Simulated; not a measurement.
# PHS (singlet): a spread of methods, bases and active spaces at distance P1–S2 = 2.413 Å

Aim: run PHS (singlet) at one geometry under a spread of methods, basis sets, frozen cores, active spaces and options, and see what each costs and gives.

Program: an electronic-structure code, Gaussian basis. Level of theory: the settings change from run to run. These are calculated values, not measurements.

### 1 What is computed

The geometry derives from a PBE0/def2-TZVP stationary point (not a proven minimum). One bond is set to the value named and the two fragments are kept rigid.

3 atoms, charge 0, spin multiplicity 1.

Atoms are counted from 1 here; the program's logs count them from 0.

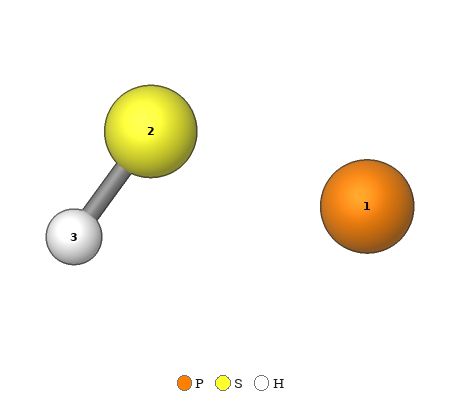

The structure; phosphorus orange, sulfur yellow, hydrogen white; atoms are numbered from 1 in the order of the file.

### 2 NEVPT2(4,2)/6-31G

The input, in.yaml:

```yaml
crystal:
  periodic: [false, false, false]
  atoms:
    - {symbol: P, position_ang: [0.000000, 0.051054, 1.251455]}
    - {symbol: S, position_ang: [0.000000, -0.087070, -1.157588]}
    - {symbol: H, position_ang: [0.000000, 1.201018, -1.631243]}
basis:
  gaussian: {orbitals: 6-31G}
correlation: {method: sc_nevpt2, electrons: outside_noble_gas, active_space: {window: {electrons: 4, orbitals: 2}}}
scf: {lower_state_search: off}
```

Launch:

```bash
$ dft run in.yaml --threads 1 --pin off --events-out ev --progress --plain --max-ram 2393MiB
```

Standard output:

```text
Functional definition: HF
  name "HF"
  cite "Fock, Z. Phys. 61, 126 (1930) doi:10.1007/BF01340294"
  parent pbe
  exchange = exact_x
  correlation = 0
these checks for a lower state are left out or cut short: stability, starts, cluster_reference, orbital_swaps, neighbouring_geometries, increment
315 factors; integrals over basis functions are off by at most 3.1e-4 eV
mean field evaluation 1: about -20099.8826 eV, gradient 9.3e0 eV
mean field evaluation 2: about -20099.8861 eV, gradient 9.3e0 eV
mean field evaluation 4: about -20100.3282 eV, gradient 1.7e0 eV
mean field evaluation 8: about -20100.3526 eV, gradient 1.6e-4 eV
mean field -20100.35183407 eV, -738.6743053943 hartree, gradient 3.2e-6 eV, S^2 0.000000; 0 other end points of the search recorded, 0 dependent functions left out
reference -20100.35183407 eV, -738.6743053943 hartree; 16, 16 occupied and 12, 12 virtual orbitals, 315 factors
state -20100.35183407 eV, -738.6743053943 hartree
state -20100.35183407 eV, -738.6743053943 hartree; corrected -20103.04331071 eV, -738.7732153366 hartree
WARN: 2 active orbitals are nearly empty or full. The corrections depend on them more than the energy does, and are more stable in an active space without them
Total energy: -20103.04331071 eV, -738.7732153366 hartree
Checks for a lower state left out: stability, starts, cluster_reference, orbital_swaps, neighbouring_geometries, increment
```

Run time: 0.18 s. Hardware: 1 thread of Intel Xeon 6975P-C, shared host.

From the report: 1 determinant; active occupations 2.00, 2.00. The report marks this result as in doubt.

### 3 BCCD(T) on RHF/STO-3G

The input, in.yaml:

```yaml
crystal:
  periodic: [false, false, false]
  atoms:
    - {symbol: P, position_ang: [0.000000, 0.051054, 1.251455]}
    - {symbol: S, position_ang: [0.000000, -0.087070, -1.157588]}
    - {symbol: H, position_ang: [0.000000, 1.201018, -1.631243]}
basis:
  gaussian: {orbitals: STO-3G}
magnetization: {spin_polarized: false}
hamiltonian: {pseudopotentials: {relativity: scalar}}
correlation: {method: bccd_t, electrons: all}
accuracy: high
```

Launched as before.

Standard output, shortened:

```text
Functional definition: HF
  name "HF"
  cite "Fock, Z. Phys. 61, 126 (1930) doi:10.1007/BF01340294"
  parent pbe
[...]
308 factors; integrals over basis functions are off by at most 2.2e-8 eV
[...]
mean field -19918.31705938 eV, -731.9846508118 hartree, gradient 3.8e-8 eV, S^2 0.000000; 6 other end points of the search recorded, 0 dependent functions left out; unrestricted orbitals would lower it
determinant -19918.31705938 eV, -731.9846508118 hartree, with singles and doubles -19920.54989033 eV, -732.0667058358 hartree
determinant -19917.94556584 eV, -731.9709986764 hartree, with singles and doubles -19920.02751962 eV, -732.0475090666 hartree
determinant -19918.31705938 eV, -731.9846508118 hartree, with singles and doubles -19920.64434976 eV, -732.0701771559 hartree
determinant -19917.94556584 eV, -731.9709986764 hartree, with singles and doubles -19919.64542601 eV, -732.0334673854 hartree
[...]
unrestricted determinant -19919.72543694 eV, -732.0364077326 hartree, S^2 0.9970
reference -19918.31705938 eV, -731.9846508118 hartree; 16, 16 occupied and 3, 3 virtual orbitals, 308 factors
second order -1.51384264 eV of doubles, -0.00000000 eV of singles
cycle   1  -2.28676382 eV  change    4.1e-2 eV  update   2.6e-2
[...]
cycle  31  -2.26786025 eV  change  -2.8e-10 eV  update   1.2e-9
perturbative correction -0.15025105 eV, -0.0055216241 hartree
Total energy: -19920.73517067 eV, -732.0735147629 hartree
Relativity: scalar
```

Wall time 0.57 s (1 thread of Intel Xeon 6975P-C, shared host).

From the report: correlation -2.4181 eV; largest double amplitude 0.44.

### 4 BCCD on RHF/cc-pVTZ

Changes to in.yaml since step 3:

```diff
@@ -7,6 +7,6 @@
 basis:
-  gaussian: {orbitals: STO-3G}
+  gaussian: {orbitals: cc-pVTZ}
 magnetization: {spin_polarized: false}
-hamiltonian: {pseudopotentials: {relativity: scalar}}
-correlation: {method: bccd_t, electrons: all}
+correlation: {method: bccd, electrons: outside_noble_gas}
 accuracy: high
+scf: {omitted_lower_state_checks: [cluster_reference]}
```

The command is unchanged.

Standard output, shortened:

```text
Functional definition: HF
  name "HF"
  cite "Fock, Z. Phys. 61, 126 (1930) doi:10.1007/BF01340294"
  parent pbe
[...]
1222 factors; integrals over basis functions are off by at most 4.1e-9 eV
[...]
mean field -20103.43765129 eV, -738.7877070854 hartree, gradient 3.9e-8 eV, S^2 0.000000; 6 other end points of the search recorded, 0 dependent functions left out; unrestricted orbitals would lower it
10 core orbitals not correlated: weight in the atoms' cores, before any rotation towards them, 1.000 or more for the frozen orbitals, at most 0.000 for the correlated occupied ones
reference -20103.43765129 eV, -738.7877070854 hartree; 6, 6 occupied and 66, 66 virtual orbitals, 1222 factors
second order -8.19212095 eV of doubles, -0.00000000 eV of singles
cycle   1  -8.82673823 eV  change   -6.3e-1 eV  update   1.1e-1
[...]
cycle  34  -9.23606845 eV  change   9.1e-10 eV  update   1.0e-9
WARN: the results are in doubt because among natural orbitals full CI differs from the method by -0.133 eV
Total energy: -20112.67371974 eV, -739.1271263406 hartree
In doubt: among natural orbitals full CI differs from the method by -0.133 eV
Checks for a lower state left out: cluster_reference
```

Wall time 4.9 s (1 thread of Intel Xeon 6975P-C, shared host); peak memory 0.37 GiB.

From the report: correlation -9.2361 eV; largest double amplitude 0.14. Mind the lines of doubt at the end of the log.

### 5 CCSD(T)/cc-pVDZ

The input, in.yaml:

```yaml
crystal:
  periodic: [false, false, false]
  atoms:
    - {symbol: P, position_ang: [0.000000, 0.051054, 1.251455]}
    - {symbol: S, position_ang: [0.000000, -0.087070, -1.157588]}
    - {symbol: H, position_ang: [0.000000, 1.201018, -1.631243]}
basis:
  gaussian: {orbitals: cc-pVDZ, point_charges: [{charge: 1.00, position_ang: [4.397, -0.924, -0.470]}]}
magnetization: {spin_polarized: true, initial_magnetization: 0}
hamiltonian: {xc: {name: PBE0}}
correlation: {method: ccsd_t, electrons: valence, diis_vectors: 12}
```

The command is unchanged.

Standard output, shortened:

```text
Functional definition: PBE0
  name "PBE0"
  cite "Adamo & Barone, J. Chem. Phys. 110, 6158 (1999) doi:10.1063/1.478522"
  cite "Perdew, Burke & Ernzerhof, Phys. Rev. Lett. 77, 3865 (1996) doi:10.1103/PhysRevLett.77.3865"
  parent pbe
[...]
432 factors; integrals over basis functions are off by at most 1.1e-3 eV
[...]
mean field -20131.22831282 eV, -739.8089950596 hartree, gradient 7.0e-8 eV, S^2 0.985623; 5 other end points of the search recorded, 0 dependent functions left out
10 core orbitals not correlated: weight in the atoms' cores, before any rotation towards them, 1.000 or more for the frozen orbitals, at most 0.000 for the correlated occupied ones
reference -20103.68009838 eV, -738.7966168518 hartree; 6, 6 occupied and 25, 25 virtual orbitals, 432 factors
second order -6.06096913 eV of doubles, -0.20697955 eV of singles
cycle   1  -6.59978192 eV  change   -3.4e-1 eV  update   9.8e-2
[...]
cycle  19  -7.02543807 eV  change    1.1e-6 eV  update   1.4e-5
perturbative correction -0.36016729 eV, -0.0132359037 hartree
WARN: the results are in doubt because among natural orbitals full CI differs from the method by +1.092 eV
Total energy: -20111.06570374 eV, -739.0680328424 hartree
In doubt: among natural orbitals full CI differs from the method by +1.092 eV
```

Wall time 3.9 s (1 thread of Intel Xeon 6975P-C, shared host).

From the report: ⟨S²⟩ of the determinant 0.986 (pure singlet: 0.00); correlation -7.3856 eV; T1 0.015; largest double amplitude 0.18. The determinant is far from a pure spin state, so its energy mixes those of several spin states (harmless only where they are near-degenerate, as at dissociation). The orbitals are Kohn-Sham ones, so correlation energy and T1 don't compare with those on Hartree-Fock orbitals. The program marks this result as in doubt; its last lines say why.

### 6 CISD/cc-pVDZ

The input, in.yaml:

```yaml
crystal:
  periodic: [false, false, false]
  atoms:
    - {symbol: P, position_ang: [0.000000, 0.051054, 1.251455]}
    - {symbol: S, position_ang: [0.000000, -0.087070, -1.157588]}
    - {symbol: H, position_ang: [0.000000, 1.201018, -1.631243]}
basis:
  gaussian: {orbitals: cc-pVDZ}
correlation: {active_space: {ras: {orbitals: [6, 0, 25], electrons: 12, max_holes: 2, max_particles: 2}, fixed_orbitals: true}}
scf: {lower_state_search: off}
```

Same command.

Standard output:

```text
Functional definition: HF
  name "HF"
  cite "Fock, Z. Phys. 61, 126 (1930) doi:10.1007/BF01340294"
  parent pbe
  exchange = exact_x
  correlation = 0
these checks for a lower state are left out or cut short: stability, starts, cluster_reference, orbital_swaps, neighbouring_geometries, increment
432 factors; integrals over basis functions are off by at most 1.0e-3 eV
mean field evaluation 1: about -20102.0871 eV, gradient 1.1e1 eV
mean field evaluation 2: about -20102.0909 eV, gradient 1.1e1 eV
mean field evaluation 4: about -20102.6555 eV, gradient 1.9e0 eV
mean field evaluation 8: about -20102.6855 eV, gradient 1.1e-1 eV
mean field -20102.68580254 eV, -738.7600771534 hartree, gradient 2.3e-6 eV, S^2 0.000000; 0 other end points of the search recorded, 0 dependent functions left out
reference -20102.68580254 eV, -738.7600771534 hartree; 16, 16 occupied and 25, 25 virtual orbitals, 432 factors
state -20109.24744482 eV, -739.0012130596 hartree
Total energy: -20109.24744482 eV, -739.0012130596 hartree
Checks for a lower state left out: stability, starts, cluster_reference, orbital_swaps, neighbouring_geometries, increment
```

It took 0.48 s on 1 thread of Intel Xeon 6975P-C, shared host.

From the report: 16,725 determinants.

### 7 CCSD on UHF/cc-pVDZ

The input, in.yaml:

```yaml
crystal:
  periodic: [false, false, false]
  atoms:
    - {symbol: P, position_ang: [0.000000, 0.051054, 1.251455]}
    - {symbol: S, position_ang: [0.000000, -0.087070, -1.157588]}
    - {symbol: H, position_ang: [0.000000, 1.201018, -1.631243]}
basis:
  gaussian: {orbitals: cc-pVDZ}
magnetization: {spin_polarized: true, initial_magnetization: 0}
correlation: {method: ccsd, electrons: outside_noble_gas}
scf: {lower_state_search: full}
```

The command is unchanged.

Standard output, shortened:

```text
Functional definition: HF
  name "HF"
  cite "Fock, Z. Phys. 61, 126 (1930) doi:10.1007/BF01340294"
  parent pbe
[...]
432 factors; integrals over basis functions are off by at most 1.0e-3 eV
[...]
mean field -20103.88480486 eV, -738.8041396761 hartree, gradient 4.2e-8 eV, S^2 1.015166; 24 other end points of the search recorded, 0 dependent functions left out
determinant -20103.88480486 eV, -738.8041396761 hartree, with singles and doubles -20110.61098857 eV, -739.0513223681 hartree
determinant -20103.87338031 eV, -738.8037198317 hartree, with singles and doubles -20110.58916430 eV, -739.0505203411 hartree
determinant -20101.09174649 eV, -738.7014966740 hartree, with singles and doubles -20107.66635818 eV, -738.9431091974 hartree
determinant -20101.03363755 eV, -738.6993612100 hartree, with singles and doubles -20107.39992135 eV, -738.9333178246 hartree
[...]
determinant -20103.87338031 eV, -738.8037198317 hartree, with singles and doubles -20110.62038571 eV, -739.0516677069 hartree
determinant -20102.68580254 eV, -738.7600771534 hartree, with singles and doubles -20110.00315841 eV, -739.0289850217 hartree
determinant -20102.01263903 eV, -738.7353388509 hartree, with singles and doubles -20109.23336523 eV, -739.0006956444 hartree
10 core orbitals not correlated: weight in the atoms' cores, before any rotation towards them, 1.000 or more for the frozen orbitals, at most 0.000 for the correlated occupied ones
reference -20103.88480486 eV, -738.8041396761 hartree; 6, 6 occupied and 25, 25 virtual orbitals, 432 factors
second order -5.63626700 eV of doubles, -0.00000000 eV of singles
cycle   1  -6.75318102 eV  change   -1.2e-6 eV  update   3.3e-6
WARN: the results are in doubt because among natural orbitals full CI differs from the method by +0.433 eV
Total energy: -20110.63798588 eV, -739.0523145012 hartree
In doubt: among natural orbitals full CI differs from the method by +0.433 eV
```

Run time: 7 s. Hardware: 1 thread of Intel Xeon 6975P-C, shared host.

From the report: ⟨S²⟩ of the determinant 1.015 (pure singlet: 0.00); correlation -6.7532 eV; T1 0.027; largest double amplitude 0.12. The determinant is far from a pure spin state, so its energy mixes those of several spin states (harmless only where they are near-degenerate, as at dissociation). The program marks this result as in doubt; its last lines say why.

### 8 BCCD(T) on RHF/def2-SVP

The input, in.yaml:

```yaml
crystal:
  periodic: [false, false, false]
  atoms:
    - {symbol: P, position_ang: [0.000000, 0.051054, 1.251455]}
    - {symbol: S, position_ang: [0.000000, -0.087070, -1.157588]}
    - {symbol: H, position_ang: [0.000000, 1.201018, -1.631243]}
basis:
  gaussian: {orbitals: def2-SVP}
magnetization: {spin_polarized: false}
correlation: {method: bccd_t, electrons: valence, diis_vectors: 2}
accuracy: high
```

The command is unchanged.

Standard output, shortened:

```text
Functional definition: HF
  name "HF"
  cite "Fock, Z. Phys. 61, 126 (1930) doi:10.1007/BF01340294"
  parent pbe
[...]
707 factors; integrals over basis functions are off by at most 4.0e-9 eV
[...]
mean field -20096.11357332 eV, -738.5185521846 hartree, gradient 1.3e-8 eV, S^2 0.000000; 6 other end points of the search recorded, 0 dependent functions left out; unrestricted orbitals would lower it
determinant -20096.11357332 eV, -738.5185521846 hartree, with singles and doubles -20103.26845336 eV, -738.7814891760 hartree
determinant -20095.44715293 eV, -738.4940616869 hartree, with singles and doubles -20102.51859696 eV, -738.7539324618 hartree
unrestricted determinant -20097.31326645 eV, -738.5626400940 hartree, S^2 1.0120
10 core orbitals not correlated: weight in the atoms' cores, before any rotation towards them, 1.000 or more for the frozen orbitals, at most 0.000 for the correlated occupied ones
reference -20096.11357332 eV, -738.5185521846 hartree; 6, 6 occupied and 25, 25 virtual orbitals, 707 factors
second order -6.08449667 eV of doubles, -0.00000000 eV of singles
cycle   1  -7.10456747 eV  change    5.0e-2 eV  update   2.9e-2
[...]
cycle  47  -7.11216519 eV  change  -1.8e-10 eV  update   1.0e-9
perturbative correction -0.38438364 eV, -0.0141258383 hartree
Total energy: -20103.61012215 eV, -738.7940452727 hartree
```

Run time: 1.2 s. Hardware: 1 thread of Intel Xeon 6975P-C, shared host.

From the report: correlation -7.4965 eV; largest double amplitude 0.17.

### 9 CISD/def2-SVP

Changes to in.yaml since step 8:

```diff
@@ -8,4 +8,4 @@
   gaussian: {orbitals: def2-SVP}
-magnetization: {spin_polarized: false}
-correlation: {method: bccd_t, electrons: valence, diis_vectors: 2}
-accuracy: high
+hamiltonian: {pseudopotentials: {relativity: scalar}}
+correlation: {active_space: {ras: {orbitals: [16, 0, 25], electrons: 32, max_holes: 2, max_particles: 2}, fixed_orbitals: true}}
+output: {forces: true}
```

Launched as before.

Standard output, shortened:

```text
Functional definition: HF
  name "HF"
  cite "Fock, Z. Phys. 61, 126 (1930) doi:10.1007/BF01340294"
  parent pbe
[...]
371 factors; integrals over basis functions are off by at most 1.3e-3 eV
[...]
mean field -20142.28995658 eV, -740.2155029698 hartree, gradient 2.4e-6 eV, S^2 0.000000; 6 other end points of the search recorded, 0 dependent functions left out
reference -20142.28995658 eV, -740.2155029698 hartree; 16, 16 occupied and 25, 25 virtual orbitals, 371 factors
state -20149.11967962 eV, -740.4664906620 hartree
[...]
Total energy: -20149.11967962 eV, -740.4664906620 hartree
Relativity: scalar
Atom 0 at     0.000000     0.051054     1.251455 Å, force     0.000000     0.062750    -3.706664 eV/Å
Atom 1 at     0.000000    -0.087070    -1.157588 Å, force     0.000000     0.457287     3.000606 eV/Å
Atom 2 at     0.000000     1.201018    -1.631243 Å, force    -0.000000    -0.520038     0.706059 eV/Å
Dipole moment:    -0.000000     0.204415     0.065551 e Å
```

Run time: 12 s. Hardware: 1 thread of Intel Xeon 6975P-C, shared host.

From the report: 121,717 determinants.

### 10 BCCD(T) on RHF/cc-pVDZ

The input, in.yaml:

```yaml
crystal:
  periodic: [false, false, false]
  atoms:
    - {symbol: P, position_ang: [0.000000, 0.051054, 1.251455]}
    - {symbol: S, position_ang: [0.000000, -0.087070, -1.157588]}
    - {symbol: H, position_ang: [0.000000, 1.201018, -1.631243]}
basis:
  gaussian: {orbitals: cc-pVDZ, point_charges: [{charge: 0.50, position_ang: [3.974, 0.182, 0.301]}]}
magnetization: {spin_polarized: false}
correlation: {method: bccd_t, electrons: all, diis_vectors: 1}
accuracy: high
output: {forces: true}
```

Launched as before.

Standard output, shortened:

```text
Functional definition: HF
  name "HF"
  cite "Fock, Z. Phys. 61, 126 (1930) doi:10.1007/BF01340294"
  parent pbe
[...]
822 factors; integrals over basis functions are off by at most 3.7e-9 eV
[...]
mean field -20102.65472004 eV, -738.7589348927 hartree, gradient 4.3e-8 eV, S^2 0.000000; 5 other end points of the search recorded, 0 dependent functions left out; unrestricted orbitals would lower it
determinant -20102.65472004 eV, -738.7589348927 hartree, with singles and doubles -20110.30941849 eV, -739.0402398723 hartree
determinant -20102.17053114 eV, -738.7411412787 hartree, with singles and doubles -20109.69679829 eV, -739.0177264952 hartree
unrestricted determinant -20103.93461503 eV, -738.8059701660 hartree, S^2 1.0210
reference -20102.65472004 eV, -738.7589348927 hartree; 16, 16 occupied and 25, 25 virtual orbitals, 822 factors
second order -6.63789268 eV of doubles, -0.00000000 eV of singles
cycle   1  -7.60470775 eV  change    5.0e-2 eV  update   3.0e-2
[...]
cycle 282  -7.61427451 eV  change   9.8e-10 eV  update   3.9e-9
perturbative correction -0.40231092 eV, -0.0147846536 hartree
[...]
Total energy: -20110.67130547 eV, -739.0535389735 hartree
Atom 0 at     0.000000     0.051054     1.251455 Å, force    -0.048930     0.050798    -3.254772 eV/Å
Atom 1 at     0.000000    -0.087070    -1.157588 Å, force     0.082224     0.050887     2.812426 eV/Å
Atom 2 at     0.000000     1.201018    -1.631243 Å, force    -0.034856    -0.088792     0.467279 eV/Å
Dipole moment:    -0.078960     0.193956    -0.053559 e Å
```

Wall time 22 s (1 thread of Intel Xeon 6975P-C, shared host); peak memory 0.29 GiB.

From the report: correlation -8.0166 eV; largest double amplitude 0.17.

### 11 All runs side by side

 † marks a result that the program doubts.

```csv
level,correlated,functions,energy (eV),time
"NEVPT2(4,2)/6-31G †",outside noble gas,28,-20103.0433,0.18 s
BCCD(T) on RHF/STO-3G (relativity set),all,19,-19920.7352,0.57 s
BCCD on RHF/cc-pVTZ †,outside noble gas,82,-20112.6737,4.9 s
"CCSD(T)/cc-pVDZ (beside a point charge, on PBE0 orbitals) †",valence,41,-20111.0657,3.9 s
CISD/cc-pVDZ,outside noble gas,41,-20109.2474,0.48 s
CCSD on UHF/cc-pVDZ †,outside noble gas,41,-20110.6380,7 s
BCCD(T) on RHF/def2-SVP,valence,41,-20103.6101,1.2 s
CISD/def2-SVP (relativity set),all,41,-20149.1197,12 s
BCCD(T) on RHF/cc-pVDZ (beside a point charge),all,41,-20110.6713,22 s
```

### 12 Outcome

| quantity | value |
| --- | --- |
| runs | 9 |
| quickest | NEVPT2(4,2)/6-31G †, 0.18 s |
| slowest | BCCD(T) on RHF/cc-pVDZ (beside a point charge), 22 s |

What this shows: Total energies in different bases, with other cores or another treatment of relativity can't be set against each other. BCCD(T) on RHF/cc-pVDZ (beside a point charge) took 120 times as long as NEVPT2(4,2)/6-31G †; the jobs differ in more than the method.
